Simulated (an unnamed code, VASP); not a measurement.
# Cross-check of LaVO4 (LaVO4 (I4_1/amd)) between VASP and the unnamed code

Aim: how closely do two programs agree when they are given the same cell, functional and k mesh? The structure shown is the end of the unnamed-code relaxation below.

Method: plane waves, with VASP 6.6.1 beside it; single point at r2SCAN, in the unnamed code.

## (1) Set-up

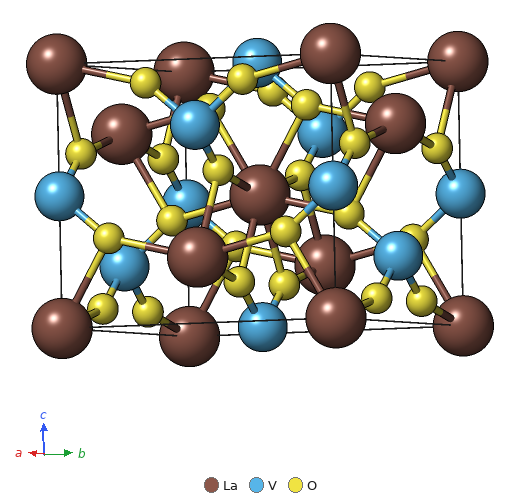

The starting structure, seen slightly off an axis (lanthanum brown, vanadium blue, oxygen yellow). This picture shows the conventional cell, with its axes. Some periodic images of atoms are drawn too.

## (2) the unnamed code: relaxation, r2SCAN

The unnamed code runs on its default PAW (the set named soft_2) files.

This run makes the geometry at which the two programs are then compared.

File input.yaml:

```yaml
crystal:
  lattice:
    - [-3.730974, 3.730974, 3.2759337]
    - [3.730974, -3.730974, 3.2759337]
    - [3.730974, 3.730974, -3.2759337]
  atoms:
    - { symbol: La, position: [0.0, 0.0, 0.0] }
    - { symbol: La, position: [0.75, 0.25, 0.5] }
    - { symbol: V, position: [0.25, 0.75, 0.5] }
    - { symbol: V, position: [0.5, 0.5, 0.0] }
    - { symbol: O, position: [0.51039817, 0.33273816, 0.17766] }
    - { symbol: O, position: [0.08273816, 0.40507816, 0.32234] }
    - { symbol: O, position: [0.08273816, 0.76039817, 0.67766] }
    - { symbol: O, position: [0.15507816, 0.33273816, 0.82234] }
    - { symbol: O, position: [0.66726184, 0.84492184, 0.17766] }
    - { symbol: O, position: [0.23960183, 0.91726184, 0.32234] }
    - { symbol: O, position: [0.59492184, 0.91726184, 0.67766] }
    - { symbol: O, position: [0.66726184, 0.48960183, 0.82234] }
basis:
  ecutwfc: 500
  xc_grid: 2
hamiltonian:
  xc: r2scan
kpoints:
  mp_grid: { grid: [6, 6, 6] }
scf:
  occupations: { method: fixed }
  max_iter: 100
relax:
  f_tol: 0.005
  max_steps: 60
  cell: {}
output:
  forces: true
  stress: true
checkpoint:
  write: "../cell.run"
  compress: false
  write_wavefunctions: false
  write_every: 100000
```

On the command line:

```
> dft run input.yaml --threads 4 --pin off --max-ram 7536MiB --backend cpu --events-out ev --progress --plain --runs-dir out
```

Numbers of over 12 decimals in the logs are rounded to 6 here.

Log:

```text
Engine: dft, x86_64-unknown-linux-gnu
Pseudopotentials: kind: paw
Pseudopotential: La, paw, valence charge 11, recommended cutoff 500 eV (meta_gga), La.paw
Pseudopotential: V, paw, valence charge 13, recommended cutoff 500 eV (meta_gga), V.paw
Pseudopotential: O, paw, valence charge 6, recommended cutoff 500 eV (meta_gga), O.paw
Functional definition: r2SCAN
  parameter k0 = 0.174
  parameter k1 = 0.065
  parameter a1 = 4.9479
  exchange = r2scan_x(k0 = k0, k1 = k1, a1 = a1)
  correlation = r2scan_c
Crystal: 12 atoms, lattice volume = 182.406 Å³
Basis set: ecut = 500 eV, 4639 PW (Γ), exchange–correlation on 96×96×96 points (8 copies of the dense FFT grid, shifted against one another)
Bands: 60, of which v1, the nominal top of the filled ones, is band 48 counted from 1 (47 counted from 0)
Symmetry: 16 space group operations
Space group: I41/amd (ITA 141), of the structure as read, at distance tolerance 5.7e-5 Å
k-points: 30 of 216
Non-local potential: La, projectors of the file, l = 0: 3, l = 1: 2, l = 2: 2, l = 3: 3
Non-local potential: V, projectors of the file, l = 0: 3, l = 1: 2, l = 2: 3, l = 3: 1
Non-local potential: O, projectors of the file, l = 0: 2, l = 1: 2, l = 2: 1
PAW form: soft (Blöchl's): semilocal exchange-correlation on the pseudo side does not see the compensation charge
PAW frozen core: La, regenerated for the run's functional (the file was generated under x = pbe(κ = 0.804, μ = 0.219515), c = pbe(β = 0.066725))
PAW frozen core: V, regenerated for the run's functional (the file was generated under x = pbe(κ = 0.804, μ = 0.219515), c = pbe(β = 0.066725))
PAW frozen core: O, regenerated for the run's functional (the file was generated under x = pbe(κ = 0.804, μ = 0.219515), c = pbe(β = 0.066725))
PAW one-centre angular grid: La, 974 points (default); XC on 160 Gauss nodes
PAW one-centre angular grid: V, 590 points (default); XC on 160 Gauss nodes
PAW one-centre angular grid: O, 302 points (default); XC on 160 Gauss nodes
Initial density: superposition of atomic densities (neutral atoms: chi_scale 0, normalization atom), corrected by the library's trained network
Initial wavefunctions: pseudopotential atomic-orbital guess
Functional: x = r2scan, c = r2scan; τ floored in thin density (d = 2e-4 eV/Å³)
SCF iter   1: F=—  HF=-22930.666880 eV  |F-HF|=—  |Δ(HF+E_count)|=         —  Δρ=2.17e-2  dr2=1.03e0  dr2_τ=6.82e-1  ethr=1.77e-3  ⟨swp⟩=5.0  Hψ=6136  notcnv=0  defer=236
preconditioner: auto → Resta (q_TF=auto, 2.451 Å⁻¹)  ε∞=4.8  [insulator: Δε(μ)=3.779 eV  Ē_g=12.342 eV  n_scr=46 (ndim 8)  ℏωp=24.0 eV  f_vac=0.099  ε∞_Penn≈4.8]
SCF iter   2: F=—  HF=-22930.901677 eV  |F-HF|=—  |Δ(HF+E_count)|=   2.35e-1  Δρ=2.23e-2  dr2=1.01e0  dr2_τ=9.29e-2  ethr=1.07e-3  ⟨swp⟩=3.2  Hψ=3658  notcnv=0  defer=263
SCF iter   3: F=—  HF=-22930.782746 eV  |F-HF|=—  |Δ(HF+E_count)|=   1.19e-1  Δρ=4.26e-3  dr2=3.20e-2  dr2_τ=1.47e-3  ethr=1.05e-3  ⟨swp⟩=2.7  Hψ=2441  notcnv=0  defer=138
automatic band count: iteration 3 solves 56 bands in place of 60: the levels show a gap, and the empty bands left out lie too high to hold charge; the band table lists the bands solved (type scf.n_extra_bands for more)
SCF iter   4: F=—  HF=-22930.776869 eV  |F-HF|=—  |Δ(HF+E_count)|=   5.88e-3  Δρ=2.06e-3  dr2=8.51e-3  dr2_τ=3.90e-4  ethr=3.33e-5  ⟨swp⟩=3.2  Hψ=2933  notcnv=0  defer=180
SCF iter   5: F=—  HF=-22930.776117 eV  |F-HF|=—  |Δ(HF+E_count)|=   7.51e-4  Δρ=2.48e-4  dr2=1.58e-4  dr2_τ=1.43e-5  ethr=8.86e-6  ⟨swp⟩=2.4  Hψ=2363  notcnv=0  defer=180
SCF iter   6: F=—  HF=-22930.776124 eV  |F-HF|=—  |Δ(HF+E_count)|=   6.90e-6  Δρ=1.90e-4  dr2=8.98e-5  dr2_τ=1.97e-6  ethr=1.65e-7  ⟨swp⟩=2.1  Hψ=2481  notcnv=0  defer=180
SCF iter   7: F=—  HF=-22930.775960 eV  |F-HF|=—  |Δ(HF+E_count)|=   1.65e-4  Δρ=8.48e-5  dr2=1.65e-5  dr2_τ=5.20e-7  ethr=9.36e-8  ⟨swp⟩=1.5  Hψ=1711  notcnv=0  defer=116
SCF iter   8: F=—  HF=-22930.775958 eV  |F-HF|=—  |Δ(HF+E_count)|=   1.27e-6  Δρ=1.60e-5  dr2=5.37e-7  dr2_τ=3.00e-8  ethr=1.72e-8  ⟨swp⟩=2.4  Hψ=2641  notcnv=0  defer=116
SCF iter   9: F=-22930.775958 eV  HF=-22930.775958 eV  |F-HF|=6.45e-9  |Δ(HF+E_count)|=   7.35e-9  Δρ=2.33e-6  dr2=1.34e-8  dr2_τ=2.88e-10  ethr=1.04e-10  ⟨swp⟩=4.0  Hψ=5866  notcnv=0
SCF 1 converged in 9 iterations: F = -22930.775958 eV  dr2 = 1.34e-8
  greatest PAW one-centre occupation: 1.000 electrons in one spin orbital (limit 2), on the V atom at site 3 (counted from 0), in its partial waves of l = 0
relax step   1: F+E_penalty+E_count = -22930.77595830 eV  Δ(F+E_penalty+E_count) = +0.000e0 eV  max|allowed force component| = 2.942e-1 eV/Å  Δτ_max = 0.0000 Å  P = -0.950 GPa  Ω = 182.406 Å³  (9 SCF iters, dr2 threshold 1.00e-7 eV, accepted)
[...]
relax step   3: F+E_penalty+E_count = -22930.78983192 eV  Δ(F+E_penalty+E_count) = -6.804e-3 eV  max|allowed force component| = 1.423e-2 eV/Å  Δτ_max = 0.0023 Å  P = -0.166 GPa  Ω = 182.628 Å³  energy of the carried Pulay correction = -1.202e-4 eV  (7 SCF iters, dr2 threshold 1.20e-6 eV, accepted)
[...]
relax step   4: F+E_penalty+E_count = -22930.79004312 eV  Δ(F+E_penalty+E_count) = -2.112e-4 eV  max|allowed force component| = 1.510e-3 eV/Å  Δτ_max = 0.0000 Å  P = -0.003 GPa  Ω = 182.434 Å³  energy of the carried Pulay correction = -1.527e-5 eV  (6 SCF iters, dr2 threshold 7.22e-8 eV, accepted)
[...]
relax step   5: F+E_penalty+E_count = -22930.79007233 eV  Δ(F+E_penalty+E_count) = -2.921e-5 eV  max|allowed force component| = 1.545e-3 eV/Å  Δτ_max = 0.0000 Å  P = -0.002 GPa  Ω = 182.434 Å³  stress off target by 1.38e-2 GPa  SCF on the basis re-selected at this cell (its energy is not comparable with the rows above)  (6 SCF iters)
basis re-selected at this cell: Δ(F+E_penalty+E_count) = -2.921e-5 eV, ΔP = +0.001 GPa vs the last step (what re-selecting the basis moved, of the pressure what is left beyond the Pulay correction that the steps carried, after the strain that the cell walked since its last selection, with what the two solves' SCF thresholds leave and, on support functions, any second-order correction that the steps lacked; it is no m [...]
SCF converged after 6 iterations
Free energy (F): -22930.790072 eV
Harris-Foulkes:  -22930.790072 eV  (|F-HF|=1.46e-11)
Internal energy: -22930.790072 eV  (E = F + TS)
E sigma→0 (E₀):  -22930.790072 eV
Fermi energy:    5.482544 eV
--- Per-component energies (eV) ---
  E_band       = -845.269442
  E_kinetic    = 2463.713102
  E_local      = -7399.182258  (includes V_loc(G=0)·N_el)
  E_nonlocal   = 464.550877
  E_hartree    = 2943.556584
  E_xc         = -1106.056701
  E_vxc        = -1539.201783  (∫ρ·V_xc dr)
  E_paw        = -14390.980989  (= ΣΔE_a)
  E_vpaw       = -819.830904  (= ΣTr[D̂ρ^β])
  E_aug_tail   = 0.008200  (compensation charges beyond the density's cutoff)
  E_vtau       = 97.560097  (kinetic-family band-sum trace: ∫τ·v_τ [+ j·A + Jᵃ·Aᵃ] dr)
  E_ewald      = -5905.748822
  E_core_change = -0.650064  (= ΣΔE_core)
  E_smearing   = -0.000000  (= −TS)
  E_closure    = 0.000000  (closes the sum)
  Σ components = -22930.790072   (vs F -22930.790072, Δ=0.00e0)
--- Forces (eV/Å), atoms counted from 1 ---
  atom   1  La     0.00000000    -0.00000000     0.00000000
  atom   2  La     0.00000000    -0.00000000     0.00000000
  atom   3  V      0.00000000     0.00000000     0.00000000
  atom   4  V      0.00000000    -0.00000000     0.00000000
  atom   5  O     -0.00000000     0.00040246     0.00154477
  atom   6  O     -0.00040246     0.00000000     0.00154477
  atom   7  O      0.00040246     0.00000000     0.00154477
  atom   8  O     -0.00000000    -0.00040246     0.00154477
  atom   9  O      0.00040246    -0.00000000    -0.00154477
  atom  10  O      0.00000000    -0.00040246    -0.00154477
  atom  11  O      0.00000000     0.00040246    -0.00154477
  atom  12  O     -0.00040246     0.00000000    -0.00154477
  max |Σ_I F_I| component: 4.15e-18 eV/Å
--- Stress (GPa, compression-positive) ---
       -0.010470       0.000000       0.000000
        0.000000      -0.010470       0.000000
        0.000000       0.000000       0.013762
  P = ⅓ Tr σ = -0.0024 GPa (-0.024 kbar)
--- Relaxed structure (4 steps of the walk, 4 accepted, 1 SCFs on fresh bases) ---
  F+E_penalty+E_count = -22930.79007233 eV   max|allowed force component| = 1.545e-3 eV/Å   (the final SCF, on the basis selected at the relaxed cell)
  cell:  # Å, volume = 182.4343 Å³
    - [-3.733902, 3.733902, 3.271302]
    - [3.733902, -3.733902, 3.271302]
    - [3.733902, 3.733902, -3.271302]
  atoms:
    - { symbol: La, position: [0, 0, 0] }
    - { symbol: La, position: [0.75, 0.250000, 0.5] }
    - { symbol: V, position: [0.250000, 0.75, 0.5] }
    - { symbol: V, position: [0.500000, 0.500000, 0] }
    - { symbol: O, position: [0.510702, 0.333789, 0.176914] }
    - { symbol: O, position: [0.083789, 0.406875, 0.323086] }
    - { symbol: O, position: [0.083789, 0.760702, 0.676914] }
    - { symbol: O, position: [0.156875, 0.333789, 0.823086] }
    - { symbol: O, position: [0.666211, 0.843125, 0.176914] }
    - { symbol: O, position: [0.239298, 0.916211, 0.323086] }
    - { symbol: O, position: [0.593125, 0.916211, 0.676914] }
    - { symbol: O, position: [0.666211, 0.489298, 0.823086] }
```

Elapsed: 42 s, on 4 threads of Intel Xeon Platinum 8488C (Sapphire Rapids), shared host; peak memory 1.1 GiB.

The column dr2 measures how far the density is from self-consistency, as an energy; F and HF (Harris–Foulkes) agree once it is small.

(Part 1 of 2 ends here.)

[Lines on the potential files, build, host, timing and source positions are cut from VASP's logs without a mark.]

[Logs are printed without paths, hosts, clocks, repeated set-up lines and the standing remarks that a program may print on its own settings, such as how far it seeks lower states.]

[Hosts, paths, dates, database ids (printed as entryN), source tags and the programs' standing remarks are cut or masked in the printed files.]
